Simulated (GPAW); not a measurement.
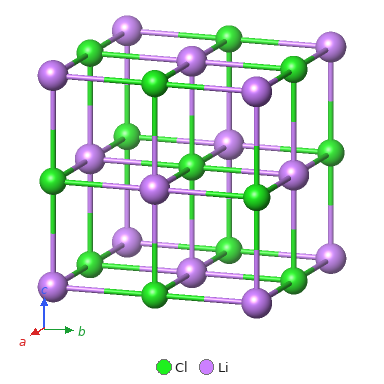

System: LiCl, space group Fm-3m (No. 225). The picture shows the conventional cell.

Input of the run:
```
from ase import Atoms
from ase.calculators.mixing import SumCalculator
from ase.eos import EquationOfState
from ase.io import Trajectory
from ase.units import GPa
from dftd3.ase import DFTD3
from gpaw import GPAW, PW

atoms = Atoms(['Cl', 'Li'],
              cell=[[0.0, 2.56477, 2.56477],
                    [2.56477, 0.0, 2.56477],
                    [2.56477, 2.56477, 0.0]],
              scaled_positions=[[0.5, 0.5, 0.5],
                                [0.0, 0.0, 0.0]],
              pbc=True)

traj = Trajectory('eos.traj', 'w')
volumes, energies = [], []
for x in [0.94, 0.96, 0.98, 1.0, 1.02, 1.04, 1.06]:
    a = atoms.copy()
    a.set_cell(atoms.cell * x**(1 / 3), scale_atoms=True)
    calc = GPAW(mode=PW(800),
                xc='MGGA_X_R2SCAN+MGGA_C_R2SCAN',
                kpts={'size': (7, 7, 7), 'gamma': True},
                occupations={'name': 'fermi-dirac', 'width': 0.05},
                nbands=11,
                convergence={'density': 1e-05, 'energy': 1e-05},
                maxiter=150,
                txt=f'eos-{x:.2f}.txt')
    a.calc = SumCalculator([calc, DFTD3(method='r2scan', damping='d3bj')])
    energies.append(a.get_potential_energy())
    volumes.append(a.get_volume())
    p = -a.get_stress()[:3].mean() / GPa
    calc.write(f'eos-{x:.2f}.gpw')
    traj.write(a)
    print(f'{x:.2f} {volumes[-1]:10.4f} A^3 {energies[-1]:14.6f} eV {p:9.3f} GPa', flush=True)

v0, e0, B = EquationOfState(volumes, energies, eos='birchmurnaghan').fit()
print(f'V0 = {v0:.4f} A^3, E0 = {e0:.6f} eV, B0 = {B / GPa:.2f} GPa')
```

Command:
```bash
OMP_NUM_THREADS=1 python run.py
```

Method: PAW DFT in plane waves, on a grid or in atomic orbitals, no spin polarisation; energies at scaled volumes of the given cell, shape and fractions fixed, counted from the fit's minimum, third-order Birch-Murnaghan fit (GPAW 26.7.0). Level: r2SCAN with D3(BJ).

k mesh 7×7×7; occupations Fermi–Dirac; smearing width 0.05 eV; potentials GPAW PAW data sets (gpaw data 1.2.1); wave cutoff 800 eV; program settings basis pw.

Describe the result: the energy against volume. The volume takes the values 15.86, 16.20, 16.53, 16.87, 17.21, 17.55, 17.88 Å³/atom.

A third-order Birch–Murnaghan fit gives V0 = 16.43 Å³/atom, B0 = 37.5 GPa and B′ = 4.4. The energy is 2.51 meV/atom at volume 15.86 Å³/atom and 12.85 meV/atom at 17.88 Å³/atom; the lowest computed point is at volume 16.53 Å³/atom (0.07 meV/atom), and no other minimum shows.

| volume (Å³/atom) | energy (meV/atom) |
| --- | --- |
| 15.86 | 2.51 |
| 16.20 | 0.41 |
| 16.53 | 0.07 |
| 16.87 | 1.30 |
| 17.21 | 3.93 |
| 17.55 | 7.82 |
| 17.88 | 12.85 |

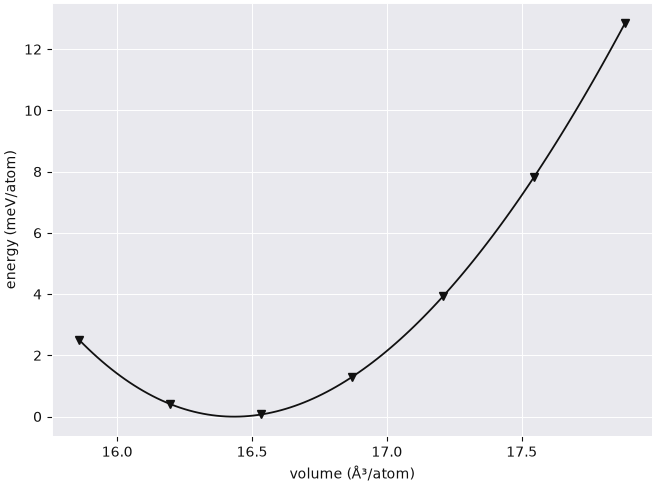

Keep in mind: the fit and the printed pressures don't fully agree, or the minimum lies near the end of the range.

A run of the r2SCAN+D3(BJ) equation of state behind this (2 atoms in its input) took 3.5 min (wall time) on one thread of Arm Neoverse V2. The host was shared with other jobs, which can slow a run.
